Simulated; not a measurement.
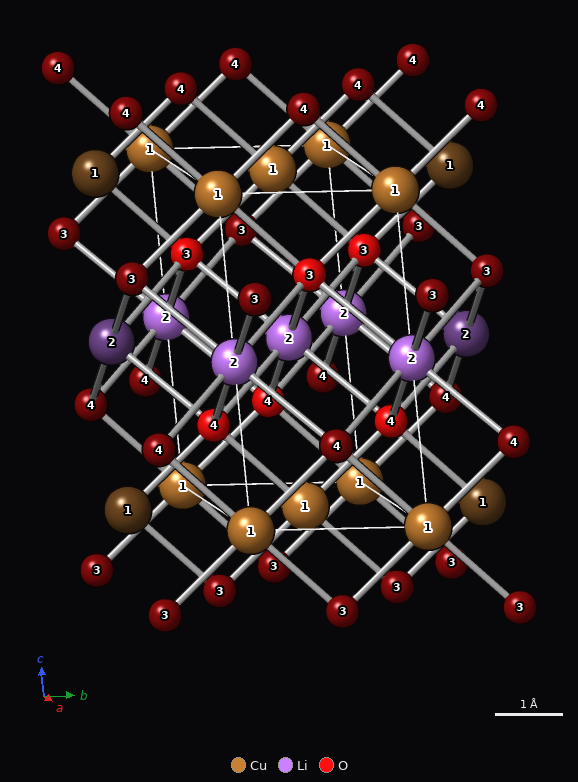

Figure 1. The structure as given in the input (ball-and-stick view of the cell 2 times as large as that of the calculation, set on its symmetry axes, seen slightly off an axis; neighbours outside the cell are drawn fainter; atoms are numbered from 1 in the order of the input). An atom can appear more than once, as a periodic image. Near neighbours in the periodic cell (some may lie outside the picture): Cu has 4 O at 1.85 Å; Li has 6 O at 2.08 to 2.11 Å; O has 2 Cu at 1.85 Å and 3 Li at 2.08 to 2.11 Å.

# Single-point calculation of LiCuO2

- system: LiCuO2 (C2/m, 4 atoms in the cell)
- method: DFT, PBE, paw_fr, spin-orbit coupling, Ueff = 4 eV on Cu d

The structure derives from a Materials Project entry. Figures and captions count atoms from 1; the log counts them from 0 in places.

## Output
```
Warning: output.stress: scf.convergence.dr2_threshold = 1e-7 eV (the SCF's general default) is looser than the 4e-10 eV advised for a printed stress (1e-10 eV for each atom of the cell: 4). What an SCF threshold leaves in a stress goes as its square root, and in the free energy as the threshold itself, and one threshold admits the most on a small cell: of the crystals measured, under no hybrid functional and no lock of the moments, on runs that ended without the residual-converged pass, on stresses that held no estimate of that error, the worst erred by over 100 MPa in a component at 1e-7 eV an atom and by under 5 at 1e-10. Set scf.convergence.dr2_threshold to 4e-10 eV or tighter. The threshold is an SCF's pass mark: one that does not reach it within its budget of iterations ends unconverged, or closes short of it on a stop that the run arms, and scf.convergence.dr2_threshold's page says what that costs each kind of run
Cu: projections on atomic orbitals take those of the free atom [Ne] 3s2 3p6 3d10 4s1, of charge +0.00 (hamiltonian.pseudopotentials.projection_atoms); the dataset's partial waves leave at most 2.0e-9 of an orbital's norm unspanned inside its sphere
Li: projections on atomic orbitals take those of the free atom 1s2 2s1, of charge +0.00 (hamiltonian.pseudopotentials.projection_atoms); the dataset's partial waves leave at most 7.1e-14 of an orbital's norm unspanned inside its sphere
O: projections on atomic orbitals take those of the free atom [He] 2s2 2p4, of charge +0.00 (hamiltonian.pseudopotentials.projection_atoms); the dataset's partial waves leave at most 1.5e-11 of an orbital's norm unspanned inside its sphere
Engine: dft, aarch64-unknown-linux-gnu
Pseudopotentials: kind: paw_fr
Pseudopotential: Cu, paw_fr, valence charge 19, recommended cutoff 420 eV (normal), Cu.paw#standard-fr
Pseudopotential: Li, paw_fr, valence charge 3, recommended cutoff 420 eV (normal), Li.paw#standard-fr
Pseudopotential: O, paw_fr, valence charge 6, recommended cutoff 420 eV (normal), O.paw#standard-fr
Functional definition: PBE
  parameter kappa = 0.804
  parameter beta = 0.06672455060314922
  exchange = pbe_x(kappa = kappa, mu = beta*pi^2/3)
  correlation = pbe_c(beta = beta)
Crystal: 4 atoms, lattice volume = 36.938 Å³
Basis set: ecut = 420 eV, 733 PW (Γ), exchange–correlation on 48×48×80 points (8 copies of the dense FFT grid, shifted against one another)
Bands: 42, of which v1, the nominal top of the filled ones, is band 34 counted from 1 (33 counted from 0)
Symmetry: 2 space group operations + 2 with time reversal
Magnetic group: BNS 12.62 (UNI 69), of the structure as read, at distance tolerance 3.3e-5 Å
k-points: 172 of 600 (time reversal used)
Projection manifold: j_resolved (fully-relativistic pseudo-atomic orbitals)
Non-local potential: Cu, projectors of the file, l = 0: 3, l = 1: 4, l = 2: 6, l = 3: 2
Non-local potential: Li, projectors of the file, l = 0: 3, l = 1: 4, l = 2: 2
Non-local potential: O, projectors of the file, l = 0: 2, l = 1: 4, l = 2: 2
PAW form: soft (Blöchl's): semilocal exchange-correlation on the pseudo side does not see the compensation charge
PAW one-centre angular grid: Cu, 590 points (default); XC on 64 Gauss nodes
PAW one-centre angular grid: Li, 110 points (default); XC on 64 Gauss nodes
PAW one-centre angular grid: O, 110 points (default); XC on 64 Gauss nodes
Initial density: superposition of atomic densities (chi_scale 0.1, normalization cell, long waves kept (reshape's long-wave potential 0.19 eV rms))
Starting moments: Σ|m| = 2 μB on 1 of 4 sites
Initial wavefunctions: pseudopotential atomic-orbital guess
Functional: x = pbe(κ = 0.804, μ = 0.2195149727645171), c = pbe(β = 0.06672455060314922)
SCF iter   1: F=—  HF=-7962.306654 eV  |F-HF|=—  |Δ(HF+E_count)|=         —  Δρ=2.83e-1  dr2=2.14e0  dr2_m=6.78e0  ethr=3.10e-3  |M|=9.75e-2 ∫|m|=3.67e-1 μB  |m|>n=0.0e0 m-floor=0.0e0 τ_xc=4.2e-16 mc-row=0.0e0  β_m=0.30  ⟨swp⟩=8.2  Hψ=35144  notcnv=0  defer=1
preconditioner: auto → Kerker (q_TF=auto, 2.691 Å⁻¹)  [metal: Δε(μ)=0.008 eV  Ē_g=13.568 eV  σ=0.010 eV  W_gap=0.41  n_scr=18 (ndim 8)  ℏωp=29.9 eV  f_vac=0.000  D(μ)=1.65/eV (n_scr^D=18)]
spin=Noncollinear: Kerker preconditioning applied to the charge; magnetization (m_x, m_y, m_z) channels mix plain (no charge-response kernel on spin).
SCF iter   2: F=—  HF=-7962.551234 eV  |F-HF|=—  |Δ(HF+E_count)|=   2.45e-1  S|Δr|=    0.00e0  Δρ=2.00e-1  dr2=3.14e-1  dr2_m=3.39e0  ethr=3.10e-3  |M|=2.13e-2 ∫|m|=4.25e-1 μB  |m|>n=0.0e0 m-floor=0.0e0 τ_xc=4.8e-5 mc-row=0.0e0  β_m=0.30  ⟨swp⟩=2.0  Hψ=12828  notcnv=0  defer=588
SCF iter   3: F=—  HF=-7962.934864 eV  |F-HF|=—  |Δ(HF+E_count)|=   3.84e-1  S|Δr|=    0.00e0  Δρ=1.47e-1  dr2=1.81e-1  dr2_m=1.84e0  ethr=9.23e-4  |M|=1.10e-3 ∫|m|=3.76e-1 μB  |m|>n=0.0e0 m-floor=0.0e0 τ_xc=9.3e-5 mc-row=0.0e0  β_m=0.30  ⟨swp⟩=2.0  Hψ=12633  notcnv=0  defer=604
SCF iter   4: F=—  HF=-7963.264416 eV  |F-HF|=—  |Δ(HF+E_count)|=   3.30e-1  S|Δr|=    0.00e0  Δρ=1.05e-1  dr2=4.52e-2  dr2_m=9.40e-1  ethr=5.31e-4  |M|=1.52e-2 ∫|m|=3.36e-1 μB  |m|>n=0.0e0 m-floor=0.0e0 τ_xc=8.5e-5 mc-row=0.0e0  β_m=0.30  ⟨swp⟩=2.6  Hψ=13403  notcnv=0  defer=604
SCF iter   5: F=—  HF=-7963.342131 eV  |F-HF|=—  |Δ(HF+E_count)|=   7.77e-2  S|Δr|=    0.00e0  Δρ=7.91e-2  dr2=7.75e-2  dr2_m=5.29e-1  ethr=1.33e-4  |M|=8.38e-4 ∫|m|=3.00e-1 μB  |m|>n=0.0e0 m-floor=0.0e0 τ_xc=7.4e-5 mc-row=0.0e0  β_m=0.30  ⟨swp⟩=2.0  Hψ=12803  notcnv=0  defer=612
SCF iter   6: F=—  HF=-7963.380918 eV  |F-HF|=—  |Δ(HF+E_count)|=   3.88e-2  S|Δr|=    0.00e0  Δρ=5.97e-2  dr2=1.00e-1  dr2_m=3.02e-1  ethr=1.33e-4  |M|=3.99e-4 ∫|m|=2.53e-1 μB  |m|>n=0.0e0 m-floor=0.0e0 τ_xc=6.1e-5 mc-row=0.0e0  β_m=0.30  ⟨swp⟩=2.9  Hψ=11774  notcnv=0  defer=612
SCF iter   7: F=—  HF=-7963.402537 eV  |F-HF|=—  |Δ(HF+E_count)|=   2.16e-2  S|Δr|=    0.00e0  Δρ=4.47e-2  dr2=4.44e-3  dr2_m=1.69e-1  ethr=1.33e-4  |M|=3.60e-4 ∫|m|=2.26e-1 μB  |m|>n=0.0e0 m-floor=0.0e0 τ_xc=4.6e-5 mc-row=0.0e0  β_m=0.30  ⟨swp⟩=2.0  Hψ=12642  notcnv=0  defer=610
Mixer restart at iter 7: flushing history
spin-set hold released at iteration 7 (site moments contracting): the magnetisation degrees of freedom join the quasi-Newton model from the next iteration; the mixer history was flushed
SCF iter   8: F=—  HF=-7963.419401 eV  |F-HF|=—  |Δ(HF+E_count)|=   1.69e-2  S|Δr|=    0.00e0  Δρ=3.41e-2  dr2=2.69e-3  dr2_m=9.86e-2  ethr=1.31e-5  |M|=2.68e-4 ∫|m|=1.99e-1 μB  |m|>n=0.0e0 m-floor=0.0e0 τ_xc=3.7e-5 mc-row=0.0e0  β_m=0.65  ⟨swp⟩=2.0  Hψ=9101  notcnv=0  defer=610
SCF iter   9: F=—  HF=-7963.444548 eV  |F-HF|=—  |Δ(HF+E_count)|=   2.51e-2  S|Δr|=    0.00e0  Δρ=4.06e-3  dr2=1.21e-3  dr2_m=1.40e-3  ethr=7.90e-6  |M|=2.33e-4 ∫|m|=8.94e-2 μB  |m|>n=0.0e0 m-floor=0.0e0 τ_xc=1.3e-5 mc-row=0.0e0  β_m=0.82  ⟨swp⟩=2.5  Hψ=13157  notcnv=0  defer=610
SCF iter  10: F=—  HF=-7963.447776 eV  |F-HF|=—  |Δ(HF+E_count)|=   3.23e-3  S|Δr|=    0.00e0  Δρ=4.31e-3  dr2=3.99e-3  dr2_m=6.19e-4  ethr=3.55e-6  |M|=2.13e-4 ∫|m|=5.29e-2 μB  |m|>n=0.0e0 m-floor=0.0e0 τ_xc=5.4e-6 mc-row=0.0e0  β_m=0.72  ⟨swp⟩=2.3  Hψ=15270  notcnv=0  defer=608
SCF iter  11: F=—  HF=-7963.447507 eV  |F-HF|=—  |Δ(HF+E_count)|=   2.69e-4  S|Δr|=    0.00e0  Δρ=2.60e-3  dr2=1.80e-3  dr2_m=2.91e-4  ethr=3.55e-6  |M|=2.00e-4 ∫|m|=4.01e-2 μB  |m|>n=0.0e0 m-floor=0.0e0 τ_xc=3.6e-6 mc-row=0.0e0  β_m=0.73  ⟨swp⟩=2.1  Hψ=13255  notcnv=0  defer=608
SCF iter  12: F=—  HF=-7963.447803 eV  |F-HF|=—  |Δ(HF+E_count)|=   2.96e-4  S|Δr|=    0.00e0  Δρ=6.25e-4  dr2=2.13e-5  dr2_m=3.32e-5  ethr=3.55e-6  |M|=1.27e-4 ∫|m|=1.36e-2 μB  |m|>n=0.0e0 m-floor=0.0e0 τ_xc=1.1e-6 mc-row=0.0e0  β_m=0.79  ⟨swp⟩=2.0  Hψ=10602  notcnv=0  defer=608
SCF iter  13: F=—  HF=-7963.447872 eV  |F-HF|=—  |Δ(HF+E_count)|=   6.96e-5  S|Δr|=    0.00e0  Δρ=5.55e-4  dr2=7.30e-5  dr2_m=4.75e-6  ethr=6.28e-8  |M|=7.93e-5 ∫|m|=5.00e-3 μB  |m|>n=0.0e0 m-floor=0.0e0 τ_xc=3.4e-7 mc-row=0.0e0  β_m=0.89  ⟨swp⟩=2.0  Hψ=12892  notcnv=0  defer=608
SCF iter  14: F=—  HF=-7963.447874 eV  |F-HF|=—  |Δ(HF+E_count)|=   1.55e-6  S|Δr|=    0.00e0  Δρ=2.87e-4  dr2=2.16e-5  dr2_m=1.42e-6  ethr=6.28e-8  |M|=4.20e-5 ∫|m|=2.47e-3 μB  |m|>n=0.0e0 m-floor=0.0e0 τ_xc=9.4e-8 mc-row=0.0e0  β_m=0.78  ⟨swp⟩=2.0  Hψ=9020  notcnv=0  defer=608
SCF iter  15: F=—  HF=-7963.447872 eV  |F-HF|=—  |Δ(HF+E_count)|=   1.54e-6  S|Δr|=    0.00e0  Δρ=3.27e-5  dr2=3.31e-7  dr2_m=7.80e-8  ethr=6.28e-8  |M|=2.34e-5 ∫|m|=6.16e-4 μB  |m|>n=0.0e0 m-floor=0.0e0 τ_xc=1.6e-8 mc-row=0.0e0  β_m=0.89  ⟨swp⟩=2.0  Hψ=9383  notcnv=0  defer=608
SCF iter  16: F=—  HF=-7963.447872 eV  |F-HF|=—  |Δ(HF+E_count)|=   1.36e-7  S|Δr|=    0.00e0  Δρ=7.27e-6  dr2=1.73e-8  dr2_m=3.13e-9  ethr=2.94e-10  |M|=8.65e-6 ∫|m|=1.14e-4 μB  |m|>n=0.0e0 m-floor=0.0e0 τ_xc=8.7e-10 mc-row=0.0e0  β_m=0.94  ⟨swp⟩=2.4  Hψ=24778  notcnv=0
SCF iter  17: F=—  HF=-7963.447872 eV  |F-HF|=—  |Δ(HF+E_count)|=   1.52e-8  S|Δr|=    0.00e0  Δρ=2.19e-6  dr2=1.50e-9  dr2_m=2.11e-10  ethr=5.08e-11  |M|=1.89e-6 ∫|m|=2.40e-5 μB  |m|>n=0.0e0 m-floor=0.0e0 τ_xc=4.2e-11 mc-row=0.0e0  β_m=0.97  ⟨swp⟩=3.0  Hψ=19533  notcnv=0
SCF iter  18: F=-7963.447872 eV  HF=-7963.447872 eV  |F-HF|=1.91e-11  |Δ(HF+E_count)|=  7.47e-10  S|Δr|=    0.00e0  Δρ=3.31e-7  dr2=5.40e-11  dr2_m=8.26e-12  ethr=4.41e-12  |M|=2.59e-7 ∫|m|=4.51e-6 μB  |m|>n=0.0e0 m-floor=0.0e0 τ_xc=2.9e-13 mc-row=0.0e0  ⟨swp⟩=2.4  Hψ=13839  notcnv=0
WARN: the starting moments were not kept: the SCF closed with an absolute magnetisation of 4.5e-6 μB, where they sum to 2 μB in size (1 site). That is at most 0.1 of that sum. Measured as dr2_m measures the in/out step, that magnetisation stands 8.5e-12 eV from none, at or under the dr2_threshold of 1.0e-7 eV: it is no larger than a step whose dr2_m would equal this threshold. The system may hold no moment; this SCF shows only that its start led to no more than that. To try another start: raise the starting moments (crystal.atoms[].spin, magnetization.per_species, magnetization.initial_magnetization, or on a non-collinear deck that types none of these the spinor_matrix: blocks that start its atoms; where the total moment is fixed, keep their sum and leave initial_magnetization as it is; typed ones take the place of any that the run laid by itself, positive ones on a crystal's lanthanoids without a Hubbard term where scf.initial_density.shell_occupations: [] is typed) or, if the notice of its spin-set hold's release reads "site moments contracting" or "site moments show no strong build", lengthen the hold (scf.mixing.spin_hold: { on: { confirm: 4 } }). Each may lead to a state that holds a moment. A second SCF, from the converged charge density, with the starting moments and any scf.initial_density.shell_occupations laid on it anew, would have followed, and was not run: the deck does not ask for one (magnetization.retry_lost_moments is false, the default). To let it run, set magnetization.retry_lost_moments: true and run the deck again, where that key's refused combinations let it; where memory then withholds it, that run's warning says so.
SCF 1 converged in 18 iterations: F = -7963.447872 eV  dr2 = 5.40e-11
  greatest PAW one-centre occupation: 1.000 electrons in one spin orbital (limit 2), on the Cu atom at site 0 (counted from 0), in its partial waves of l = 0
```

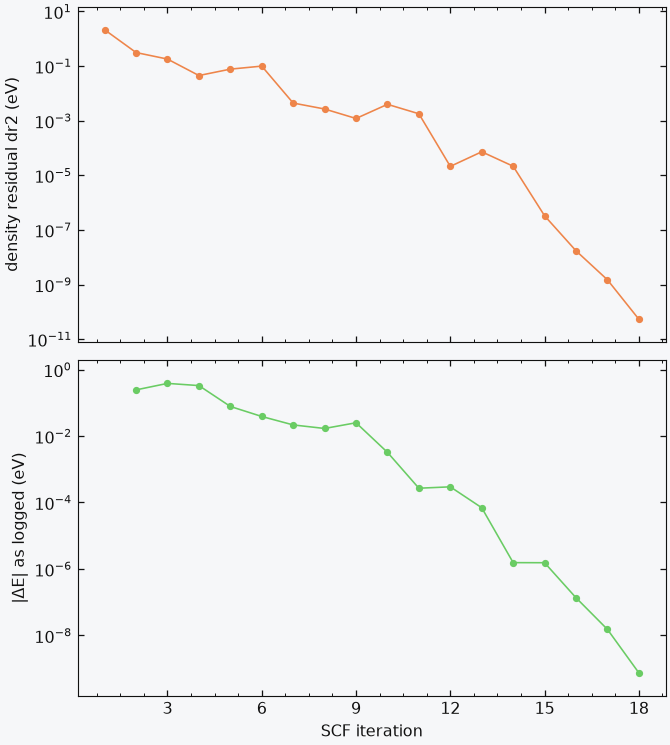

Figure 2. Convergence of the self-consistent field: density residual dr2 and size of the energy change against the SCF iteration. The residual falls unevenly and jumps up by a factor of two or more 2 times on the way down.

```
SCF converged after 18 iterations
Stability not checked: this state was not tested for a lower state beside it, because cold or Methfessel-Paxton smearing, or corrected tetrahedra, fill the levels in a way that the test cannot read (fill_not_monotonic; see scf.lower_state_search)
Magnetization: |M| = 0.0000 μB,  M = (-0.0000, +0.0000, +0.0000) μB
Absolute magnetization: 0.0000 μB (∫|m|, with the PAW one-centre terms)
  site 0: m = (-0.0000, -0.0000, +0.0000) μB, |m| = 0.0000 μB  (R = 0.76 Å)
  site 1: m = (-0.0000, -0.0000, -0.0000) μB, |m| = 0.0000 μB  (R = 0.86 Å)
  site 2: m = (+0.0000, -0.0000, +0.0000) μB, |m| = 0.0000 μB  (R = 0.76 Å)
  site 3: m = (+0.0000, +0.0000, +0.0000) μB, |m| = 0.0000 μB  (R = 0.76 Å)
Free energy (F): -7963.447872 eV
Harris-Foulkes:  -7963.447872 eV  (|F-HF|=1.91e-11)
Internal energy: -7963.447872 eV  (E = F + TS)
E sigma→0 (E₀):  -7963.447872 eV
Fermi energy:    7.674931 eV
Step filling:    the computed levels leave a gap of 0.5445 eV = 54.5 smearing widths at the electron count; against every level under it full and every level over it empty, smearing changes F+E_penalty+E_count by +0.00e0 meV and its σ→0 estimate by +0.00e0 meV
--- Per-component energies (eV) ---
  E_band       = -611.706305
  E_kinetic    = 668.640360
  E_local      = -6275.181434  (includes V_loc(G=0)·N_el)
  E_nonlocal   = 444.842704
  E_hartree    = 2701.125205
  E_xc         = -248.079600
  E_vxc        = -317.969406  (∫ρ·V_xc dr)
  E_hubbard    = 1.017927  (on-site DFT+U / exact-exchange correction)
  E_vhub       = -16.465414  (the Hubbard potential's part of the band-sum identity)
  E_paw        = -1990.556958  (= ΣΔE_a)
  E_vpaw       = -517.828019  (= ΣTr[D̂ρ^β])
  E_aug_tail   = 0.004922  (compensation charges beyond the density's cutoff)
  E_ewald      = -3265.261000
  E_smearing   = -0.000000  (= −TS)
  E_closure    = -0.000000  (closes the sum)
  Σ components = -7963.447872   (vs F -7963.447872, Δ=0.00e0)
--- Hubbard shell moments (per corrected site; Tr N, ν in electrons; μ in μ_B) ---
  shell 0: Tr N=9.2506  μ_S=(-0.0000, -0.0000, +0.0000)  μ_L=(-0.0000, +0.0000, +0.0000)  μ=(-0.0000, +0.0000, +0.0000)  ν=0.0196 along (-0.983, +0.000, -0.184)
--- Forces (eV/Å), atoms counted from 1 ---
  atom   1  Cu     0.00000000     0.00000000     0.00000000
  atom   2  Li     0.00000000     0.00000000     0.00000000
  atom   3  O     -0.00795235     0.00000000     0.00721181
  atom   4  O      0.00795235    -0.00000000    -0.00721181
  max |Σ_I F_I| component: 0.00e0 eV/Å
--- Stress (GPa, compression-positive) ---
        4.542220       0.000000      -0.114722
        0.000000       4.581205       0.000000
       -0.114724       0.000000       4.480139
  P = ⅓ Tr σ = 4.5345 GPa (45.345 kbar)
Occupation matrices written to [file]
```

This output came from the following input.

## The input
```yaml
crystal:
  lattice:
    - [2.833487952864, -1.360950413704, -0.009541417639363]
    - [2.833487952864, 1.360950413704, -0.009541417639363]
    - [-2.706239840758, 8.169210729789e-19, 4.798549339147]
  atoms:
    - { symbol: Cu, position: [-1.900170383165e-20, -1.900170383165e-20, 4.006084747602e-35], spin: 2.0, spin_axis: [0, 0, 1] }
    - { symbol: Li, position: [0.0, 0.0, 0.5] }
    - { symbol: O, position: [0.4209619959838, 0.4209619959838, 0.7434993856904] }
    - { symbol: O, position: [0.5790380040162, 0.5790380040162, 0.2565006143096] }
basis:
  ecutwfc: 420
  ecutrho_ratio: 4
kpoints:
  mp_grid: { grid: [10, 10, 6] }
hamiltonian:
  xc: pbe
  hubbard: { sites: [{ species: Cu, l: d, u_eff: 4.0 }] }
  pseudopotentials: { kind: paw_fr }
scf:
  occupations: { method: cold, width: 0.01 }
output:
  forces: true
  stress: true
magnetization:
  noncollinear: true
  spin_orbit: true
```

Run as:
```bash
dft run input.yaml --threads 4 --pin off --max-ram 8192MiB --backend cpu --events-out ev --progress --plain --runs-dir out
```

## Summary

| quantity | value |
| --- | --- |
| outcome | converged |
| space group (tolerance 0.01 Å) | C2/m (12) |
| electrons treated | 34 |
| free energy | −7963.4479 eV |
| Fermi energy | 7.675 eV |
| net moment of the cell | 0.00 μB |
| integrated absolute moment | 0.00 μB |
| pressure | 4.53 GPa |
| largest force (length of the vector) | 0.011 eV/Å |
| hardware | 4 threads of Arm Neoverse V1, 24 GiB of memory available, shared host |
| wall time | 43 s (CPU time 2.9 min) |
| peak memory | 1.1 GiB |

## Remarks

Settings chosen away from the usual ones: hamiltonian.pseudopotentials = {"kind": "paw_fr"}, magnetization = {"noncollinear": true, "spin_orbit": true}, scf.occupations.method = "cold", scf.occupations.width = 0.01. Warnings of the run: some starting moments were not kept; the SCF threshold is looser than advised for the printed stress.
